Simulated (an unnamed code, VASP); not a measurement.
## HfO2: VASP beside the unnamed code

One calculation is typed for both programs; each brings its own data sets and cutoff. How far apart do they land? The cell comes out of the VASP series on this material, whose earlier steps may have relaxed, scaled or displaced it; both programs get it as it stands.

Calculated with the unnamed code; plane waves, with VASP 6.6.1 beside it; relaxation of cell and atoms at r2SCAN.

## (1) The starting structure

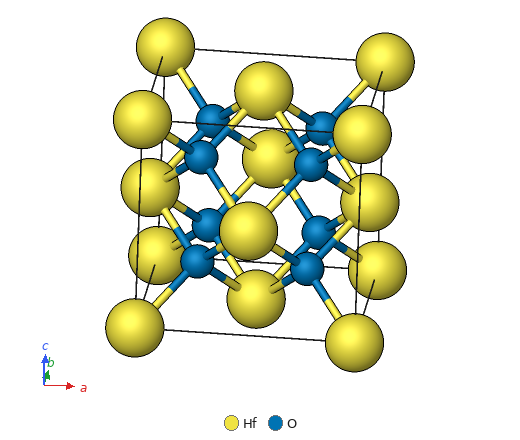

The starting structure, seen slightly off an axis (hafnium yellow, oxygen blue). This picture shows the conventional cell, with its axes. Some periodic images of atoms are drawn too.

## (2) VASP: relaxation of cell and atoms, r2SCAN

The relaxed volume is the usual yardstick between codes: its relative difference is about their pressure difference at one cell divided by the bulk modulus.

Lines of VASP's logs that name or quote its potential files are left out.

Contents of INCAR:

```
SYSTEM = HfO2
PREC = Accurate
ENCUT = 560
EDIFF = 1E-07
NELM = 100
ISMEAR = 0
SIGMA = 0.03
LREAL = .FALSE.
ALGO = Normal
METAGGA = R2SCAN
LASPH = .TRUE.
NBANDS = 17
LORBIT = 11
LWAVE = .FALSE.
LCHARG = .FALSE.
KPAR = 4
IBRION = 2
NSW = 50
ISIF = 3
EDIFFG = -0.002
```

Contents of POSCAR:

```
HfO2
1.0
    0.0000000000      2.5160144493      2.5160144493
    2.5160144493      0.0000000000      2.5160144493
    2.5160144493      2.5160144493      0.0000000000
Hf O
1 2
Direct
    0.0000000000      0.0000000000      0.0000000000
    0.7500000000      0.7500000000      0.7500000000
    0.2500000000      0.2500000000      0.2500000000
```

Contents of KPOINTS:

```
Automatic mesh
0
Gamma
8 8 8
0 0 0
```

The projector-augmented-wave data sets are Hf_pv and O (PBE family, release 64).

Started as:

```bash
$ mpirun -np 4 vasp_std
```

Numbers of over 12 decimals in the logs are rounded to 6 here.

What it wrote:

```text
[banner, memory and clock lines left out]
running    4 mpi-ranks, on    1 nodes
 distrk:  each k-point on    1 cores,    4 groups
 distr:  one band on    1 cores,    1 groups

 POSCAR found type information on POSCAR HfO
 POSCAR found :  2 types and       3 ions
|                                                                             |
|               ----> ADVICE to this user running VASP <----                  |
|                                                                             |
|     You enforced a specific xc type in the INCAR file but a different       |
|     [... a line on the potential file left out ...]
|     I HOPE YOU KNOW WHAT YOU ARE DOING!                                     |
|                                                                             |

 LDA part: xc-table for (None), standard interpolation
 POSCAR, INCAR and KPOINTS ok, starting setup
 FFT: planning ... GRIDC
 FFT: planning ... GRID_SOFT
 FFT: planning ... GRID
 WAVECAR not read
 entering main loop
       N       E                     dE             d eps       ncg     rms          rms(c)
DAV:   1     0.585619477116E+02    0.58562E+02   -0.13870E+04   986   0.140E+03
DAV:   2    -0.765518399470E+02   -0.13511E+03   -0.13091E+03  1282   0.317E+02
DAV:   3    -0.805839687708E+02   -0.40321E+01   -0.40216E+01  1192   0.501E+01
DAV:   4    -0.806071581172E+02   -0.23189E-01   -0.23181E-01  1264   0.405E+00
DAV:   5    -0.806073283489E+02   -0.17023E-03   -0.17021E-03  1137   0.321E-01    0.540E+01
DAV:   6    -0.683664159392E+02    0.12241E+02   -0.13671E+01  1015   0.298E+01    0.405E+01
DAV:   7    -0.685524793125E+02   -0.18606E+00   -0.16301E+00  1215   0.984E+00    0.262E+01
DAV:   8    -0.686529112067E+02   -0.10043E+00   -0.10660E+00  1026   0.796E+00    0.139E+01
DAV:   9    -0.685588643183E+02    0.94047E-01   -0.59380E-01  1008   0.536E+00    0.205E+00
DAV:  10    -0.685552068495E+02    0.36575E-02   -0.20153E-02  1101   0.111E+00    0.907E-01
DAV:  11    -0.685551868808E+02    0.19969E-04   -0.61160E-04  1326   0.238E-01    0.262E-01
DAV:  12    -0.685551922630E+02   -0.53822E-05   -0.14713E-05  1176   0.354E-02    0.104E-01
DAV:  13    -0.685551982999E+02   -0.60369E-05   -0.60207E-06  1077   0.192E-02    0.597E-03
DAV:  14    -0.685551981038E+02    0.19612E-06   -0.13357E-07  1008   0.319E-03    0.390E-03
DAV:  15    -0.685551982744E+02   -0.17062E-06   -0.49786E-08   564   0.165E-03    0.628E-04
DAV:  16    -0.685551982403E+02    0.34158E-07   -0.82821E-09   556   0.664E-04
   1 F= -.68555198E+02 E0= -.68555198E+02  d E =-.685552E+02
[...]
2 F= -.68555202E+02 E0= -.68555202E+02  d E =-.417031E-05
[...]
3 F= -.68555210E+02 E0= -.68555210E+02  d E =-.116712E-04
 curvature:  -0.16 expect dE=-0.239E-05 dE for cont linesearch -0.239E-05
 ZBRENT: interpolating
 opt :   0.3626  next Energy=   -68.555213 (dE=-0.144E-04)
 bond charge predicted
       N       E                     dE             d eps       ncg     rms          rms(c)
DAV:   1    -0.685552219390E+02   -0.12046E-04   -0.24480E-04  1010   0.140E-01    0.536E-02
DAV:   2    -0.685552115239E+02    0.10415E-04   -0.33121E-05  1022   0.423E-02    0.158E-02
DAV:   3    -0.685552094656E+02    0.20583E-05   -0.13859E-06  1019   0.104E-02    0.881E-03
DAV:   4    -0.685552085329E+02    0.93273E-06   -0.88052E-07  1102   0.753E-03    0.727E-03
DAV:   5    -0.685552085494E+02   -0.16540E-07   -0.29058E-08   515   0.148E-03
   4 F= -.68555209E+02 E0= -.68555209E+02  d E =-.103092E-04
 curvature:  -0.18 expect dE=-0.349E-09 dE for cont linesearch -0.349E-09
 trial: gam= 0.00000 g(F)=  0.208E-47 g(S)=  0.193E-08 ort =-0.231E-06 (trialstep = 0.873E+00)
 search vector abs. value=  0.203E-08
 reached required accuracy - stopping structural energy minimisation
```

From OUTCAR (step 2):

```text
ion  position               nearest neighbor table
   1  0.000  0.000  0.000-   2 2.18   2 2.18   2 2.18   2 2.18   3 2.18   3 2.18   3 2.18   3 2.18

  LATTYP: Found a face centered cubic cell.
 ALAT       =     5.0320288986

 Subroutine GETGRP returns: Found 48 space group operations
 (whereof 48 operations were pure point group operations)

The static configuration has the point symmetry O_h .

 Found     29 irreducible k-points:

   k-points           NKPTS =     29   k-points in BZ     NKDIM =     29   number of bands    NBANDS=     17

   dimension x,y,z NGX =    28 NGY =   28 NGZ =   28
   dimension x,y,z NGXF=    56 NGYF=   56 NGZF=   56

   ENCUT  =  560.0 eV  41.16 Ry    6.42 a.u.   6.87  6.87  6.87*2*pi/ulx,y,z

   NELECT =      22.0000    total number of electrons

 k-points in reciprocal lattice and weights: Automatic mesh
   0.00000000  0.00000000  0.00000000       0.002
   0.12500000  0.00000000  0.00000000       0.016
   0.25000000  0.00000000  0.00000000       0.016
   0.37500000  0.00000000  0.00000000       0.016
   0.50000000  0.00000000  0.00000000       0.008
   0.12500000  0.12500000  0.00000000       0.012
   0.25000000  0.12500000  0.00000000       0.047
   0.37500000  0.12500000  0.00000000       0.047
   0.50000000  0.12500000  0.00000000       0.047
[...]
-0.37500000  0.50000000  0.12500000       0.023
  -0.25000000  0.50000000  0.25000000       0.012

 average (electrostatic) potential at core
       1 -42.9228       2 -73.1132       3 -73.1132

 E-fermi :   4.3378

 k-point     1 :       0.0000    0.0000    0.0000
  band No.  band energies     occupation
    ...
      7      -1.4822      2.00000
      8      -1.4822      2.00000
      9       3.4516      2.00000
     10       3.4516      2.00000
     11       3.4516      2.00000
     12       8.5622      0.00000
     13       8.5622      0.00000
     14      10.7471      0.00000
     15      15.3874      0.00000
     16      15.3874      0.00000
    ...

 k-point     2 :       0.1250    0.0000    0.0000
  band No.  band energies     occupation
    ...
      7      -1.3248      2.00000
      8      -1.0480      2.00000
      9       3.0004      2.00000
     10       3.1690      2.00000
     11       3.1690      2.00000
     12       8.8507      0.00000
     13       8.8507      0.00000
     14      11.3430      0.00000
     15      14.6425      0.00000
     16      15.0978      0.00000
    ...

 k-point     3 :       0.2500    0.0000    0.0000
  band No.  band energies     occupation
    ...
      7      -0.9341      2.00000
      8      -0.0387      2.00000
      9       2.0910      2.00000
     10       2.6381      2.00000
     11       2.6381      2.00000
     12       9.2866      0.00000
     13       9.2866      0.00000
     14      11.8333      0.00000
     15      14.2133      0.00000
     16      14.5903      0.00000
    ...

  Total       -0.0001998     -0.0001998     -0.0001998      0.0000000      0.0000000     -0.0000000
  in kB       -0.0100476     -0.0100476     -0.0100476      0.0000000      0.0000000     -0.0000000
  external PRESSURE =      -0.0100476 kB  Pullay stress =       0.0000000 kB

  energy-cutoff  :      560.00
  volume of cell :       31.87
      direct lattice vectors                 reciprocal lattice vectors
    -0.000000000  2.516365829  2.516365829    -0.198699249  0.198699249  0.198699249
     2.516365829 -0.000000000  2.516365829     0.198699249 -0.198699249  0.198699249
     2.516365829  2.516365829  0.000000000     0.198699249  0.198699249 -0.198699249

 POSITION                                       TOTAL-FORCE (eV/Angst)
 -----------------------------------------------------------------------------------
      0.00000      0.00000      0.00000         0.000000      0.000000      0.000000
      3.77455      3.77455      3.77455        -0.000000     -0.000000     -0.000000
      1.25818      1.25818      1.25818         0.000000      0.000000      0.000000
 -----------------------------------------------------------------------------------
    total drift:                                0.000000      0.000000      0.000000

  FREE ENERGIE OF THE ION-ELECTRON SYSTEM (eV)
  ---------------------------------------------------
  free  energy   TOTEN  =       -68.5552085494 eV

  energy  without entropy=      -68.5552085494  energy(sigma->0) =      -68.55520855

 reached required accuracy - stopping structural energy minimisation

 total charge
# of ion       s       p       d       tot
------------------------------------------
    1        0.302   6.596   1.353   8.250
    2        1.566   3.596   0.000   5.162
    3        1.566   3.596   0.000   5.162
--------------------------------------------------
tot          3.433  13.788   1.353  18.574

[... 3 further parts left out ...]
```

CONTCAR:

```
HfO2
   1.00000000000000
    -0.0000000000000000    2.5163658292692088    2.5163658292692088
     2.5163658292692088   -0.0000000000000000    2.5163658292692088
     2.5163658292692088    2.5163658292692088    0.0000000000000000
  Hf              O
     1     2
Direct
     0.0000000000000000    0.0000000000000000    0.0000000000000000
     0.7500000000000000    0.7500000000000000    0.7500000000000000
     0.2500000000000000    0.2500000000000000    0.2500000000000000
```

## (3) the unnamed code: relaxation of cell and atoms, r2SCAN

The unnamed code runs on its default PAW (the set named soft_2) files.

The same cell, functional, mesh and smearing now go to the unnamed code, which takes its cutoff from its data sets.

Contents of input.yaml:

```yaml
crystal:
  lattice:
    - [0.0, 2.5160144493, 2.5160144493]
    - [2.5160144493, 0.0, 2.5160144493]
    - [2.5160144493, 2.5160144493, 0.0]
  atoms:
    - { symbol: Hf, position: [0.0, 0.0, 0.0] }
    - { symbol: O, position: [0.75, 0.75, 0.75] }
    - { symbol: O, position: [0.25, 0.25, 0.25] }
hamiltonian:
  xc: r2scan
  pseudopotentials: { kind: paw }
kpoints:
  mp_grid: { grid: [8, 8, 8] }
scf:
  occupations: { method: gaussian, width: 0.03 }
relax:
  f_tol: 0.01
  max_steps: 60
  cell: { stress_tol: 0.05 }
output:
  forces: true
  stress: true
```

Started as:

```bash
$ dft run input.yaml --threads 4 --pin off --max-ram 9216MiB --backend cpu --events-out ev --progress --plain --runs-dir out
```

What it wrote:

```text
Engine: dft, aarch64-unknown-linux-gnu
Pseudopotentials: kind: paw
Pseudopotential: Hf, paw, valence charge 26, recommended cutoff 500 eV (meta_gga), Hf.paw
Pseudopotential: O, paw, valence charge 6, recommended cutoff 500 eV (meta_gga), O.paw
Functional definition: r2SCAN
  parameter k0 = 0.174
  parameter k1 = 0.065
  parameter a1 = 4.9479
  exchange = r2scan_x(k0 = k0, k1 = k1, a1 = a1)
  correlation = r2scan_c
Crystal: 3 atoms, lattice volume = 31.854 Å³
Basis set: ecut = 500 eV, 869 PW (Γ), exchange–correlation on 108×108×108 points (64 copies of the dense FFT grid, shifted against one another)
Bands: 23, of which v1, the nominal top of the filled ones, is band 19 counted from 1 (18 counted from 0)
Symmetry: 48 space group operations
Space group: Fm-3m (ITA 225), of the structure as read, at distance tolerance 3.2e-5 Å
k-points: 29 of 512
Non-local potential: Hf, projectors of the file, l = 0: 3, l = 1: 2, l = 2: 2, l = 3: 3
Non-local potential: O, projectors of the file, l = 0: 2, l = 1: 2, l = 2: 1
PAW form: soft (Blöchl's): semilocal exchange-correlation on the pseudo side does not see the compensation charge
PAW frozen core: Hf, regenerated for the run's functional (the file was generated under x = pbe(κ = 0.804, μ = 0.219515), c = pbe(β = 0.066725))
PAW frozen core: O, regenerated for the run's functional (the file was generated under x = pbe(κ = 0.804, μ = 0.219515), c = pbe(β = 0.066725))
PAW one-centre angular grid: Hf, 974 points (default); XC on 160 Gauss nodes
PAW one-centre angular grid: O, 302 points (default); XC on 160 Gauss nodes
Initial density: superposition of atomic densities (neutral atoms: chi_scale 0, normalization atom), corrected by the library's trained network
Initial wavefunctions: pseudopotential atomic-orbital guess
Functional: x = r2scan, c = r2scan; τ floored in thin density (d = 2e-4 eV/Å³)
SCF iter   1: F=—  HF=-16876.119273 eV  |F-HF|=—  |Δ(HF+E_count)|=         —  Δρ=1.18e-2  dr2=3.98e-2  dr2_τ=2.32e-1  ethr=1.77e-3  ⟨swp⟩=5.3  Hψ=2522  notcnv=0
preconditioner: auto → none  [insulator: Δε(μ)=4.506 eV  Ē_g=19.422 eV  σ=0.030 eV  W_gap=1.00  n_scr=14 (ndim 8)  ℏωp=39.5 eV  f_vac=0.057  D(μ)=0.00/eV (n_scr^D=0)  ε∞_Penn≈5.1]
SCF iter   2: F=—  HF=-16876.183476 eV  |F-HF|=—  |Δ(HF+E_count)|=   6.42e-2  Δρ=5.97e-3  dr2=3.32e-3  dr2_τ=2.33e-3  ethr=1.05e-4  ⟨swp⟩=2.7  Hψ=1595  notcnv=0
SCF iter   3: F=—  HF=-16876.183590 eV  |F-HF|=—  |Δ(HF+E_count)|=   1.14e-4  Δρ=2.52e-3  dr2=8.54e-4  dr2_τ=1.33e-4  ethr=8.73e-6  ⟨swp⟩=2.0  Hψ=1193  notcnv=0
SCF iter   4: F=—  HF=-16876.183805 eV  |F-HF|=—  |Δ(HF+E_count)|=   2.15e-4  Δρ=1.12e-3  dr2=2.34e-4  dr2_τ=4.14e-5  ethr=2.25e-6  ⟨swp⟩=2.2  Hψ=1117  notcnv=0
SCF iter   5: F=—  HF=-16876.183735 eV  |F-HF|=—  |Δ(HF+E_count)|=   6.99e-5  Δρ=2.40e-4  dr2=1.54e-5  dr2_τ=1.29e-6  ethr=6.17e-7  ⟨swp⟩=2.0  Hψ=1047  notcnv=0
SCF iter   6: F=—  HF=-16876.183742 eV  |F-HF|=—  |Δ(HF+E_count)|=   7.25e-6  Δρ=7.65e-5  dr2=1.71e-6  dr2_τ=1.58e-7  ethr=4.04e-8  ⟨swp⟩=2.0  Hψ=1093  notcnv=0
SCF iter   7: F=-16876.183742 eV  HF=-16876.183742 eV  |F-HF|=1.65e-8  |Δ(HF+E_count)|=   2.13e-7  Δρ=1.29e-5  dr2=3.74e-8  dr2_τ=3.33e-9  ethr=2.63e-10  ⟨swp⟩=3.3  Hψ=2849  notcnv=0
SCF 1 converged in 7 iterations: F = -16876.183742 eV  dr2 = 3.74e-8
  greatest PAW one-centre occupation: 0.999 electrons in one spin orbital (limit 2), on the Hf atom at site 0 (counted from 0), in its partial waves of l = 3
relax step   1: F+E_penalty+E_count = -16876.18374162 eV  Δ(F+E_penalty+E_count) = +0.000e0 eV  max|allowed force component| = 2.506e-18 eV/Å  Δτ_max = 0.0000 Å  P = +4.399 GPa  Ω = 31.854 Å³  (7 SCF iters, dr2 threshold 1.00e-7 eV, accepted)
[...]
relax step   2: F+E_penalty+E_count = -16876.19005002 eV  Δ(F+E_penalty+E_count) = -6.308e-3 eV  max|allowed force component| = 3.662e-18 eV/Å  Δτ_max = 0.0000 Å  P = -0.721 GPa  Ω = 32.447 Å³  energy of the carried Pulay correction = -3.469e-4 eV  (5 SCF iters, dr2 threshold 3.00e-7 eV, accepted)
[...]
relax step   3: F+E_penalty+E_count = -16876.19029359 eV  Δ(F+E_penalty+E_count) = -2.436e-4 eV  max|allowed force component| = 1.253e-17 eV/Å  Δτ_max = 0.0000 Å  P = -0.016 GPa  Ω = 32.362 Å³  energy of the carried Pulay correction = -2.977e-4 eV  (4 SCF iters, dr2 threshold 3.00e-7 eV, accepted)
[...]
relax step   4: F+E_penalty+E_count = -16876.19058683 eV  Δ(F+E_penalty+E_count) = -2.932e-4 eV  max|allowed force component| = 1.214e-17 eV/Å  Δτ_max = 0.0000 Å  P = -0.025 GPa  Ω = 32.362 Å³  stress off target by 2.55e-2 GPa  SCF on the basis re-selected at this cell (its energy is not comparable with the rows above)  (6 SCF iters)
basis re-selected at this cell: Δ(F+E_penalty+E_count) = -2.932e-4 eV, ΔP = -0.010 GPa vs the last step (what re-selecting the basis moved, of the pressure what is left beyond the Pulay correction that the steps carried, after the strain that the cell walked since its last selection, with what the two solves' SCF thresholds leave and, on support functions, any second-order correction that the steps lacked; it is no m [...]
SCF converged after 6 iterations
Free energy (F): -16876.190587 eV
Harris-Foulkes:  -16876.190587 eV  (|F-HF|=0.00e0)
Internal energy: -16876.190587 eV  (E = F + TS)
E sigma→0 (E₀):  -16876.190587 eV
Fermi energy:    17.983558 eV
--- Per-component energies (eV) ---
  E_band       = 30.721385
  E_kinetic    = 774.927675
  E_local      = -5718.458320  (includes V_loc(G=0)·N_el)
  E_nonlocal   = -1152.544214
  E_hartree    = 2626.845720
  E_xc         = -431.122999
  E_vxc        = -505.349665  (∫ρ·V_xc dr)
  E_paw        = -7271.102193  (= ΣΔE_a)
  E_vpaw       = 1350.918298  (= ΣTr[D̂ρ^β])
  E_aug_tail   = 0.002127  (compensation charges beyond the density's cutoff)
  E_vtau       = 27.533973  (kinetic-family band-sum trace: ∫τ·v_τ [+ j·A + Jᵃ·Aᵃ] dr)
  E_ewald      = -5704.996022
  E_core_change = 0.257640  (= ΣΔE_core)
  E_smearing   = -0.000000  (= −TS)
  E_closure    = 0.000000  (closes the sum)
  Σ components = -16876.190587   (vs F -16876.190587, Δ=0.00e0)
--- Forces (eV/Å), atoms counted from 1 ---
  atom   1  Hf    -0.00000000     0.00000000     0.00000000
  atom   2  O      0.00000000    -0.00000000     0.00000000
  atom   3  O     -0.00000000     0.00000000    -0.00000000
  max |Σ_I F_I| component: 5.20e-18 eV/Å
--- Stress (GPa, compression-positive) ---
       -0.025485      -0.000000      -0.000000
       -0.000000      -0.025485      -0.000000
       -0.000000      -0.000000      -0.025485
  P = ⅓ Tr σ = -0.0255 GPa (-0.255 kbar)
--- Relaxed structure (3 steps of the walk, 3 accepted, 1 SCFs on fresh bases) ---
  F+E_penalty+E_count = -16876.19058683 eV   max|allowed force component| = 1.214e-17 eV/Å   (the final SCF, on the basis selected at the relaxed cell)
  cell:  # Å, volume = 32.3620 Å³
    - [0, 2.529307, 2.529307]
    - [2.529307, 0, 2.529307]
    - [2.529307, 2.529307, 0]
  atoms:
    - { symbol: Hf, position: [0, 0, 0] }
    - { symbol: O, position: [0.750000, 0.750000, 0.750000] }
    - { symbol: O, position: [0.250000, 0.250000, 0.250000] }
```

Run time: 6.3 s. Hardware: 4 threads of Arm Neoverse N1, shared host; peak memory 0.42 GiB; 22 s of CPU time.

## (4) Side by side

Known differences besides the PAW data sets themselves: VASP keeps PBE cores, the unnamed code makes them for the functional; both relaxations stop at a tolerance, which leaves soft axes loose, and VASP keeps its plane-wave basis; the data sets hold 38 valence electrons in the unnamed code (default PAW (the set named soft_2) files) and 22 in VASP; the cutoff is 500 eV in the unnamed code and 560 eV in VASP; the unnamed code adds a Pulay correction to the stress that steers its cell, VASP none. Total energies have different zeros and are not compared.

Compared:

```csv
quantity,unnamed code,VASP,difference
volume (Å³),32.36,31.87,+1.55 %
"edge a after relaxation, in the typed setting (Å)",3.577,3.559,+0.51 %
```

The walks stopped with -0.03 GPa left in the unnamed code and 0.00 GPa in VASP; each walk ends within a tolerance, so the volume difference is uncertain by about these residues over the bulk modulus, most in soft cells.

A further unnamed-code single point at VASP's end cell gives 4.28 GPa where VASP has 0.00 GPa.

## (5) Outcome

| Quantity | Value |
| --- | --- |
| difference in volume (relaxation of cell and atoms, r2SCAN) | 1.6 % |

In words: The difference in volume is 1.6 % (relaxation of cell and atoms, r2SCAN), beyond the 1.2 % picked in this series as the mark of a large difference, as far as the stopping tolerances let one tell. A pressure difference of 4.28 GPa at VASP's end cell goes with 1.6 % of volume. How closely two codes agree says nothing of how well the functional describes the real material.

[Lines on the potential files, build, host, timing and source positions are cut from VASP's logs without a mark.]

[Logs are printed without paths, hosts, clocks, repeated set-up lines and the standing remarks that a program may print on its own settings, such as how far it seeks lower states.]

[Hosts, paths, dates, database ids (printed as entryN), source tags and the programs' standing remarks are cut or masked in the printed files.]
